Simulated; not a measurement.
**Molecular dynamics of C₂H₈OSi₂**

- system: C₂H₈OSi₂, SMILES C[SiH2]C(=O)[SiH3]
- method: RKS BLYP/def2-SVP

The geometry comes from this level: PBE0-D4/def2-TZVP. Figures and captions count atoms from 1; the log counts them from 0 in places.

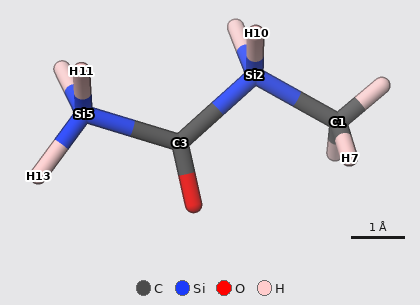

The input geometry (stick view, seen at a tilt; atoms are numbered from 1 in the order of the input).

The input
```yaml
crystal:
  periodic: [false, false, false]
  atoms:
    - {symbol: C, position_ang: [-1.095604, -1.542124, 1.504255]}
    - {symbol: Si, position_ang: [0.023007, -0.139090, 1.011848]}
    - {symbol: C, position_ang: [-0.055119, 0.103967, -0.911399]}
    - {symbol: O, position_ang: [-0.786444, -0.614989, -1.562528]}
    - {symbol: Si, position_ang: [1.004488, 1.462831, -1.805513]}
    - {symbol: H, position_ang: [-1.080424, -1.699051, 2.584712]}
    - {symbol: H, position_ang: [-2.121898, -1.331808, 1.196712]}
    - {symbol: H, position_ang: [-0.782185, -2.465669, 1.013441]}
    - {symbol: H, position_ang: [1.449141, -0.386776, 1.367258]}
    - {symbol: H, position_ang: [-0.371289, 1.156726, 1.633816]}
    - {symbol: H, position_ang: [0.667400, 2.787940, -1.218708]}
    - {symbol: H, position_ang: [2.442273, 1.189779, -1.537032]}
    - {symbol: H, position_ang: [0.727054, 1.443564, -3.262163]}
basis:
  gaussian: {orbitals: def2-SVP}
hamiltonian: {xc: {name: BLYP}}
md: {timestep: 2 fs, n_steps: 30, ensemble: nvt_nose_hoover, temperature: 1000, initial_velocities: maxwell_boltzmann, seed: 150}
```

Run on 4 threads of Arm Neoverse V2, 23 GiB of memory available, shared host.

Launched with:
```bash
dft run in.yaml --threads 4 --pin off --events-out ev --progress --plain --max-ram 10444MiB
```

What the program printed
```
Functional definition: BLYP
  name "BLYP"
  cite "Becke, Phys. Rev. A 38, 3098 (1988) doi:10.1103/PhysRevA.38.3098"
  cite "Lee, Yang & Parr, Phys. Rev. B 37, 785 (1988) doi:10.1103/PhysRevB.37.785"
  parameter beta = 0.0042
  parameter a = 0.04918
  parameter b = 0.132
  parameter c = 0.2533
  parameter d = 0.349
  exchange = b88_x(beta = beta)
  correlation = lyp_c(a = a, b = b, c = c, d = d)
1315 factors; their error is unknown
mean field evaluation 1: about -19984.9601 eV, gradient 6.7e1 eV
mean field evaluation 2: about -19953.6505 eV, gradient 1.3e2 eV
mean field evaluation 4: about -19995.5074 eV, gradient 1.1e1 eV
mean field evaluation 8: about -19995.7795 eV, gradient 2.9e-1 eV
mean field evaluation 16: about -19995.6898 eV, gradient 7.0e-5 eV
mean field -19995.68984771 eV, -734.8280483381 hartree, gradient 1.7e-5 eV, S^2 0.000000; 0 other end points of the search recorded, 0 dependent functions left out
the calculation of the forces begins
reference -19995.69023830 eV, -734.8280626921 hartree; 28, 28 occupied and 90, 90 virtual orbitals, 1315 factors
md step     0: t =     0.00 fs  T =  1000.0 K  F+E_penalty+E_count = -19995.68984771 eV  E_kin = 1.421860 eV  conserved = -19994.26798773 eV  (28 SCF iters)
these checks for a lower state are left out or cut short: starts, cluster_reference, orbital_swaps, neighbouring_geometries, increment
1315 factors; their error is unknown
mean field -19995.32300793 eV, -734.8145672247 hartree, gradient 2.4e-5 eV, S^2 0.000000; 0 other end points of the search recorded, 0 dependent functions left out
the calculation of the forces begins
reference -19995.32339934 eV, -734.8145816087 hartree; 28, 28 occupied and 90, 90 virtual orbitals, 1315 factors
md step     1: t =     2.00 fs  T =   788.2 K  F+E_penalty+E_count = -19995.32300793 eV  E_kin = 1.120764 eV  conserved = -19994.20226812 eV  (30 SCF iters)
[... from here on the SCF iterations and repeated set-up lines of each step are left out, up to the last step ...]
md step     2: t =     4.00 fs  T =   621.6 K  F+E_penalty+E_count = -19995.09399128 eV  E_kin = 0.883861 eV  conserved = -19994.21033335 eV  (30 SCF iters)
md step     3: t =     6.00 fs  T =   566.2 K  F+E_penalty+E_count = -19995.02308648 eV  E_kin = 0.804998 eV  conserved = -19994.21869231 eV  (31 SCF iters)
md step     4: t =     8.00 fs  T =   505.7 K  F+E_penalty+E_count = -19994.93055578 eV  E_kin = 0.718999 eV  conserved = -19994.21278641 eV  (31 SCF iters)
md step     5: t =    10.00 fs  T =   438.0 K  F+E_penalty+E_count = -19994.84374399 eV  E_kin = 0.622717 eV  conserved = -19994.22307284 eV  (31 SCF iters)
md step     6: t =    12.00 fs  T =   376.1 K  F+E_penalty+E_count = -19994.71592766 eV  E_kin = 0.534782 eV  conserved = -19994.18415552 eV  (31 SCF iters)
md step     7: t =    14.00 fs  T =   537.2 K  F+E_penalty+E_count = -19994.98182059 eV  E_kin = 0.763851 eV  conserved = -19994.22239281 eV  (31 SCF iters)
md step     8: t =    16.00 fs  T =   655.6 K  F+E_penalty+E_count = -19995.17703979 eV  E_kin = 0.932173 eV  conserved = -19994.25144968 eV  (31 SCF iters)
md step     9: t =    18.00 fs  T =   533.0 K  F+E_penalty+E_count = -19994.94412959 eV  E_kin = 0.757780 eV  conserved = -19994.19533037 eV  (30 SCF iters)
md step    10: t =    20.00 fs  T =   524.5 K  F+E_penalty+E_count = -19994.95784636 eV  E_kin = 0.745811 eV  conserved = -19994.22343625 eV  (31 SCF iters)
md step    11: t =    22.00 fs  T =   531.3 K  F+E_penalty+E_count = -19994.96528907 eV  E_kin = 0.755391 eV  conserved = -19994.22400897 eV  (31 SCF iters)
md step    12: t =    24.00 fs  T =   458.8 K  F+E_penalty+E_count = -19994.85309786 eV  E_kin = 0.652292 eV  conserved = -19994.21773322 eV  (30 SCF iters)
md step    13: t =    26.00 fs  T =   346.7 K  F+E_penalty+E_count = -19994.69318145 eV  E_kin = 0.493029 eV  conserved = -19994.21962722 eV  (31 SCF iters)
md step    14: t =    28.00 fs  T =   259.6 K  F+E_penalty+E_count = -19994.53001456 eV  E_kin = 0.369107 eV  conserved = -19994.18253202 eV  (31 SCF iters)
md step    15: t =    30.00 fs  T =   420.0 K  F+E_penalty+E_count = -19994.79789938 eV  E_kin = 0.597209 eV  conserved = -19994.22503513 eV  (31 SCF iters)
md step    16: t =    32.00 fs  T =   509.7 K  F+E_penalty+E_count = -19994.94610400 eV  E_kin = 0.724771 eV  conserved = -19994.24971655 eV  (31 SCF iters)
md step    17: t =    34.00 fs  T =   428.8 K  F+E_penalty+E_count = -19994.75568668 eV  E_kin = 0.609650 eV  conserved = -19994.17877863 eV  (31 SCF iters)
md step    18: t =    36.00 fs  T =   545.9 K  F+E_penalty+E_count = -19994.97627048 eV  E_kin = 0.776128 eV  conserved = -19994.23775277 eV  (31 SCF iters)
md step    19: t =    38.00 fs  T =   592.4 K  F+E_penalty+E_count = -19995.01989405 eV  E_kin = 0.842322 eV  conserved = -19994.22119093 eV  (31 SCF iters)
md step    20: t =    40.00 fs  T =   535.5 K  F+E_penalty+E_count = -19994.92957826 eV  E_kin = 0.761386 eV  conserved = -19994.21806084 eV  (31 SCF iters)
md step    21: t =    42.00 fs  T =   422.4 K  F+E_penalty+E_count = -19994.76121753 eV  E_kin = 0.600643 eV  conserved = -19994.21603085 eV  (31 SCF iters)
md step    22: t =    44.00 fs  T =   372.3 K  F+E_penalty+E_count = -19994.64396282 eV  E_kin = 0.529346 eV  conserved = -19994.17499348 eV  (31 SCF iters)
md step    23: t =    46.00 fs  T =   559.7 K  F+E_penalty+E_count = -19994.97201920 eV  E_kin = 0.795756 eV  conserved = -19994.24277222 eV  (30 SCF iters)
md step    24: t =    48.00 fs  T =   565.2 K  F+E_penalty+E_count = -19994.96291009 eV  E_kin = 0.803656 eV  conserved = -19994.23348102 eV  (30 SCF iters)
md step    25: t =    50.00 fs  T =   472.4 K  F+E_penalty+E_count = -19994.76365808 eV  E_kin = 0.671630 eV  conserved = -19994.17366308 eV  (30 SCF iters)
md step    26: t =    52.00 fs  T =   640.6 K  F+E_penalty+E_count = -19995.05511884 eV  E_kin = 0.910828 eV  conserved = -19994.23423155 eV  (30 SCF iters)
md step    27: t =    54.00 fs  T =   751.2 K  F+E_penalty+E_count = -19995.18216295 eV  E_kin = 1.068048 eV  conserved = -19994.21475930 eV  (30 SCF iters)
md step    28: t =    56.00 fs  T =   774.1 K  F+E_penalty+E_count = -19995.21231759 eV  E_kin = 1.100728 eV  conserved = -19994.22422280 eV  (30 SCF iters)
md step    29: t =    58.00 fs  T =   710.4 K  F+E_penalty+E_count = -19995.09459350 eV  E_kin = 1.010146 eV  conserved = -19994.20897333 eV  (30 SCF iters)
these checks for a lower state are left out or cut short: starts, cluster_reference, orbital_swaps, neighbouring_geometries, increment
1315 factors; their error is unknown
mean field -19995.03164290 eV, -734.8038597572 hartree, gradient 2.5e-5 eV, S^2 0.000000; 0 other end points of the search recorded, 0 dependent functions left out
the calculation of the forces begins
reference -19995.03202616 eV, -734.8038738420 hartree; 28, 28 occupied and 90, 90 virtual orbitals, 1315 factors
1315 factors; their error is unknown
mean field evaluation 256: about -19994.6447 eV, gradient 1.5e1 eV
mean field -19995.03164290 eV, -734.8038597572 hartree, gradient 2.4e-5 eV, S^2 0.000000; 1 other end points of the search recorded, 0 dependent functions left out
the calculation of the forces begins
reference -19995.03202616 eV, -734.8038738420 hartree; 28, 28 occupied and 90, 90 virtual orbitals, 1315 factors
md step    30: t =    60.00 fs  T =   687.1 K  F+E_penalty+E_count = -19995.03164290 eV  E_kin = 0.976986 eV  conserved = -19994.19062362 eV  (29 SCF iters)
```

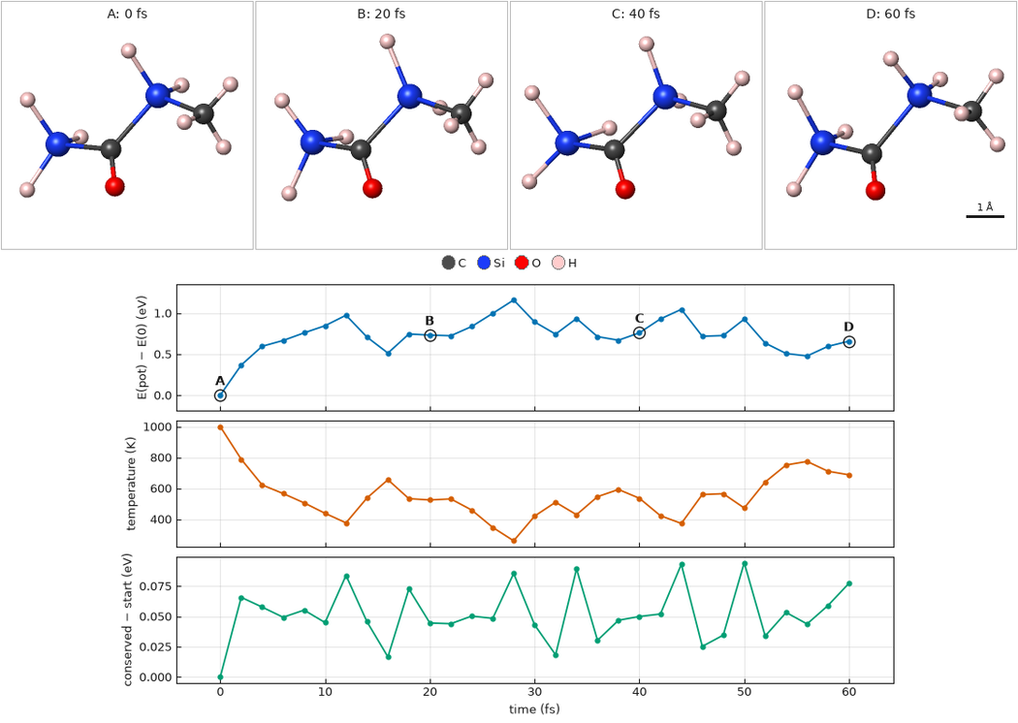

Frames of the molecular dynamics (ball-and-stick, seen at a tilt) above the curves, on which the letters mark them. The trajectory kept here has 31 frames over 60 fs. The temperature starts at 1000 K, ranges from 260 to 1000 K and averages 562 K over the second half. The potential energy ends 0.658 eV above its first value. The conserved quantity stays within 0.094 eV. After an unweighted best fit of the last frame on the first, the root-mean-square displacement is 0.25 Å.

```
Total energy: -19995.03202616 eV, -734.8038738420 hartree
Atom 0 at    -1.021941    -1.594345     1.627800 Å, force     0.558969    -0.957798     1.147701 eV/Å
Atom 1 at     0.021539    -0.098893     0.992015 Å, force    -2.549394    -1.751883    -1.795117 eV/Å
Atom 2 at    -0.124476     0.086667    -1.043320 Å, force     0.611218    -0.292472     1.123830 eV/Å
Atom 3 at    -0.904908    -0.611424    -1.672726 Å, force    -0.051038     0.120886    -0.132681 eV/Å
Atom 4 at     1.062271     1.456657    -1.759666 Å, force    -0.353263     1.124493     0.216491 eV/Å
Atom 5 at    -0.665478    -1.591913     2.737480 Å, force    -0.726437    -0.233501    -1.119096 eV/Å
Atom 6 at    -2.149474    -1.500709     1.620439 Å, force     0.792204     0.250553    -0.075080 eV/Å
Atom 7 at    -0.782932    -2.650944     1.236412 Å, force    -0.043059     1.236674     0.208098 eV/Å
Atom 8 at     1.348733    -0.210684     1.438833 Å, force     1.909264     0.002433     0.586555 eV/Å
Atom 9 at    -0.681679     1.035988     1.500496 Å, force    -0.375038     1.354816     0.624971 eV/Å
Atom 10 at     0.520259     2.790415    -0.950638 Å, force     0.681121    -1.254597    -1.140410 eV/Å
Atom 11 at     2.513792     1.234424    -1.418512 Å, force    -0.161494    -0.045165     0.360861 eV/Å
Atom 12 at     1.086762     1.411983    -3.262417 Å, force    -0.293052     0.445561    -0.006124 eV/Å
Dipole moment:     0.211417     0.092974     0.249988 e Å
```

Trajectory as extended XYZ (Å, eV, eV/Å), 8 of the 31 frames kept, from step=0 to step=30
```
13
Properties=species:S:1:pos:R:3:forces:R:3 step=0 time_fs=0.0 energy=-19995.68985 temperature=1000.0
C    -1.0956   -1.5421    1.5043    0.0370   0.0464  -0.0003
Si    0.0230   -0.1391    1.0118    0.2165   0.2272   0.1258
C    -0.0551    0.1040   -0.9114    0.5795   0.5760   0.5073
O    -0.7864   -0.6150   -1.5625   -0.9347  -0.9272  -0.7990
Si    1.0045    1.4628   -1.8055    0.1008   0.1282  -0.0697
H    -1.0804   -1.6991    2.5847   -0.0099  -0.1003   0.5441
H    -2.1219   -1.3318    1.1967   -0.5226   0.0897  -0.1516
H    -0.7822   -2.4657    1.0134    0.1440  -0.4752  -0.2419
H     1.4491   -0.3868    1.3673    0.2481  -0.0508   0.1045
H    -0.3713    1.1567    1.6338   -0.0709   0.2183   0.1496
H     0.6674    2.7879   -1.2187   -0.0378   0.2690   0.0772
H     2.4423    1.1898   -1.5370    0.2808  -0.0203   0.0192
H     0.7271    1.4436   -3.2622   -0.0307   0.0192  -0.2653
13
Properties=species:S:1:pos:R:3:forces:R:3 step=4 time_fs=8.0 energy=-19994.93056 temperature=505.7
C    -1.0839   -1.5808    1.5130    0.3720  -0.5800   1.0589
Si    0.0110   -0.0998    0.9633    0.9267  -0.5608   2.5219
C    -0.1430    0.1337   -0.9034    0.3376   0.2014  -0.8238
O    -0.7997   -0.6775   -1.5583   -0.0233   0.2474   0.0030
Si    1.0363    1.4632   -1.7806   -0.5783   2.0400  -0.4219
H    -0.9767   -1.7611    2.6469   -0.3862   0.5802  -1.0300
H    -2.1533   -1.4251    1.2271    0.2965  -0.3514   0.1659
H    -0.6693   -2.5726    1.1257   -0.4796   1.0043  -0.2414
H     1.4332   -0.5545    1.4159   -0.4391   0.1964  -0.6946
H     0.0105    1.2284    1.7992   -0.5303  -0.6471  -0.6374
H     0.8034    3.0556   -1.5304    0.2289  -1.5042   0.5077
H     2.4358    1.0873   -1.2714   -0.3771   0.1443  -0.5859
H     0.6157    1.6305   -3.2433    0.6522  -0.7706   0.1775
13
Properties=species:S:1:pos:R:3:forces:R:3 step=9 time_fs=18.0 energy=-19994.94413 temperature=533.0
C    -1.0629   -1.6092    1.5468   -0.1476   0.1825   0.3700
Si    0.0053   -0.0771    0.9576    0.6206  -1.2091   0.9968
C    -0.2288    0.1744   -0.9443    0.3033  -0.5215  -0.2454
O    -0.8168   -0.7351   -1.5525    0.4421   1.1807   0.1635
Si    1.0586    1.4987   -1.7640   -0.8607  -3.1033  -1.6615
H    -1.0001   -1.6217    2.6991    0.2226  -0.5644  -1.2871
H    -2.1589   -1.6736    1.3030    0.4578   0.5128  -0.0282
H    -0.6042   -2.4928    0.9795   -0.2093   0.6724   1.0582
H     1.4527   -0.7552    1.0392   -0.9383   0.7880  -0.1205
H     0.1093    1.2260    1.8033   -0.2826  -0.6505  -0.4051
H     0.9979    2.8144   -1.4036   -0.4393   2.9289   0.9389
H     2.3545    1.0057   -1.3117    0.7162  -0.3458   0.2207
H     0.9248    1.3313   -3.2515    0.1152   0.1292  -0.0003
13
Properties=species:S:1:pos:R:3:forces:R:3 step=13 time_fs=26.0 energy=-19994.69318 temperature=346.7
C    -1.0512   -1.5841    1.5684    1.0877  -0.4327   0.4659
Si    0.0005   -0.0919    0.9709   -1.1046  -0.5727  -0.6964
C    -0.2800    0.1851   -0.9914    1.1959   0.9276   1.8245
O    -0.8143   -0.7387   -1.5442   -0.7590  -0.6586  -1.4869
Si    1.0629    1.5047   -1.7732    0.6477   0.1192   0.5316
H    -0.8924   -1.7858    2.6675   -0.4021   0.4086  -0.4027
H    -2.1273   -1.6117    1.2931    0.2396   0.0221   0.0462
H    -0.4775   -2.4452    1.1197   -0.6948   0.2677  -0.1474
H     1.3336   -0.6379    0.6999    0.8277  -0.0518   0.4423
H    -0.0178    1.1547    1.7466    0.1065   0.4181   0.4335
H     1.0122    3.0227   -1.0324   -0.0280  -1.7322  -1.2799
H     2.4184    0.8761   -1.3390   -0.6817   0.4006   0.2717
H     1.2745    1.1390   -3.2398   -0.4349   0.8839  -0.0024
13
Properties=species:S:1:pos:R:3:forces:R:3 step=17 time_fs=34.0 energy=-19994.75569 temperature=428.8
C    -1.0008   -1.5621    1.6005   -0.0227   0.1002  -0.9214
Si   -0.0193   -0.1173    0.9737    1.3386   1.4474  -0.4091
C    -0.2843    0.2175   -0.9716   -0.5581  -2.1140  -0.9035
O    -0.8295   -0.7473   -1.5769    0.8177   2.1244   0.7557
Si    1.0742    1.5005   -1.7787   -0.1038  -3.6826  -1.3172
H    -0.9393   -1.7804    2.6420    0.0321   0.1017   1.5419
H    -2.0438   -1.4990    1.2842   -0.5566   0.0932  -0.0640
H    -0.5802   -2.4341    1.1195    0.2587  -0.8178  -0.6139
H     1.4934   -0.4561    0.6098   -0.9998   0.0906   0.9486
H    -0.1103    1.1850    1.8477    0.1467  -0.8296  -0.4808
H     0.9675    2.7041   -1.1820   -0.4283   3.3938   1.2533
H     2.2680    0.8790   -1.1819    0.5219  -0.1718   0.2347
H     1.3948    1.4236   -3.2465   -0.4465   0.2643  -0.0244
13
Properties=species:S:1:pos:R:3:forces:R:3 step=21 time_fs=42.0 energy=-19994.76122 temperature=422.4
C    -0.9543   -1.5747    1.6238   -1.5903   0.4490  -0.8630
Si   -0.0224   -0.1199    0.9666    0.2160   0.1499  -0.2160
C    -0.2989    0.1727   -0.9762    1.8310   1.3718   0.7603
O    -0.8268   -0.6969   -1.5971   -1.5134  -1.5649  -1.3252
Si    1.0840    1.4630   -1.7885   -0.6297   2.4015   1.2664
H    -1.0047   -1.6205    2.7152    0.4430  -0.4553   0.3635
H    -2.0109   -1.3634    1.3222   -0.0226   0.0082   0.0920
H    -0.7443   -2.4805    1.0495    0.4157  -0.6365   0.3262
H     1.4196   -0.3163    0.9620    0.9148  -0.3651  -0.0019
H    -0.1479    1.0223    1.8440   -0.4049   1.0171   0.4901
H     0.8060    3.0430   -1.2038    0.3165  -2.0071  -0.4379
H     2.2513    0.8974   -0.9718   -0.0413   0.3449  -0.7131
H     1.2723    1.8415   -3.2561    0.0651  -0.7136   0.2586
13
Properties=species:S:1:pos:R:3:forces:R:3 step=26 time_fs=52.0 energy=-19995.05512 temperature=640.6
C    -0.9817   -1.5950    1.6213   -0.3813   0.3534   0.4367
Si   -0.0040   -0.1089    0.9635    0.9935   0.4228   2.0449
C    -0.2163    0.1567   -0.9744   -0.0556  -1.7201  -1.9784
O    -0.8774   -0.6712   -1.6596    0.8733   1.6544   1.5588
Si    1.0764    1.4567   -1.7745    0.0523  -0.4502  -0.2516
H    -0.7946   -1.6430    2.7234   -0.2000   0.2681  -0.1796
H    -2.0437   -1.2774    1.4474    0.1783  -0.6281   0.1747
H    -0.7800   -2.6315    1.2857   -0.0474   0.2471  -0.5427
H     1.5401   -0.3074    1.4350   -1.2801   0.2824  -0.8237
H    -0.4585    1.1556    1.8711    0.2995  -1.0147  -1.0520
H     0.6749    2.7202   -1.2302   -0.3090   1.2178   0.7941
H     2.3970    1.0823   -1.1284   -0.1455   0.0244  -0.3227
H     1.1525    1.8210   -3.2472    0.0218  -0.6573   0.1414
13
Properties=species:S:1:pos:R:3:forces:R:3 step=30 time_fs=60.0 energy=-19995.03164 temperature=687.1
C    -1.0219   -1.5943    1.6278    0.5590  -0.9578   1.1477
Si    0.0215   -0.0989    0.9920   -2.5494  -1.7519  -1.7951
C    -0.1245    0.0867   -1.0433    0.6112  -0.2925   1.1238
O    -0.9049   -0.6114   -1.6727   -0.0510   0.1209  -0.1327
Si    1.0623    1.4567   -1.7597   -0.3533   1.1245   0.2165
H    -0.6655   -1.5919    2.7375   -0.7264  -0.2335  -1.1191
H    -2.1495   -1.5007    1.6204    0.7922   0.2506  -0.0751
H    -0.7829   -2.6509    1.2364   -0.0431   1.2367   0.2081
H     1.3487   -0.2107    1.4388    1.9093   0.0024   0.5866
H    -0.6817    1.0360    1.5005   -0.3750   1.3548   0.6250
H     0.5203    2.7904   -0.9506    0.6811  -1.2546  -1.1404
H     2.5138    1.2344   -1.4185   -0.1615  -0.0452   0.3609
H     1.0868    1.4120   -3.2624   -0.2931   0.4456  -0.0061
```

Summary

```tsv
quantity	value
outcome	finished
mean temperature over the second half	562 K
trajectory	30 steps, 60 fs
ensemble	nvt_nose_hoover
temperature in the input	1000 K
time step	2 fs
potential energy (last step)	−19995.0320 eV
SCF solution under orbital rotations (last step)	stable
largest force (length of the vector) (last step)	3.576 eV/Å
dipole moment (last step)	1.63 D
wall time	34 s (CPU time 2.2 min)
peak memory	0.16 GiB
```

So short a trajectory is not equilibrated. The temperature stays far from the 1000 K of the thermostat over the second half: the run isn't equilibrated.
